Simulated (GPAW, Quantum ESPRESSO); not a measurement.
# The Mo L₃ absorption edge of MoP

MoP in the hexagonal space group P6̄m2, a = 3.223 Å and c = 3.191 Å. The nearest neighbours of the Mo atom in question are six P at 2.45 Å. The Mo L₃ edge was computed with PBE in GPAW, from dipole transitions into the empty bands. One of the 12 atoms of the repeated cell carries a core hole, and the excited electron sits in the lowest empty state. Each line is drawn as a Gaussian of 1.78 eV full width that widens to 3.5 eV at 25 eV.

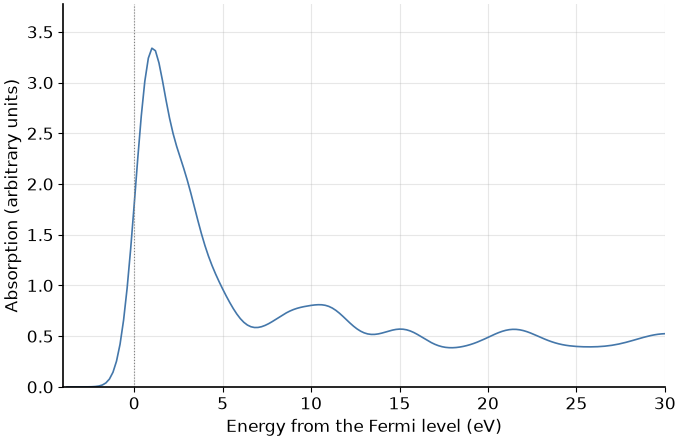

An L₃ edge shows transitions from the 2p level into empty d and, weakly, s states on the absorbing atom. The strongest maximum lies 1.1 eV above the Fermi level; further maxima stand at 10.5 eV, 15.0 eV and 21.5 eV (24 %, 17 % and 17 % of its height). Only the L₃ part is shown: the L₂ edge isn't added. The cell is small for a core hole: its images are 5.6 Å away.

Run times and hardware (PBE, MoP), all on 4 MPI ranks of Arm Neoverse V2, shared host:

| program | run | atoms | k-mesh | cutoff | spectrum's k-mesh | empty bands | core hole | wall time |
| --- | --- | --- | --- | --- | --- | --- | --- | --- |
| Quantum ESPRESSO's pw.x | SCF | 2 | 10×10×8 | 51 Ry | – | – | – | 4.8 s |
| GPAW | core-level spectrum | 12 | 5×5×4 | 500 eV | 7×7×5 | 135 | XCH | – |

[This study's Quantum ESPRESSO runs used version 7.5.]
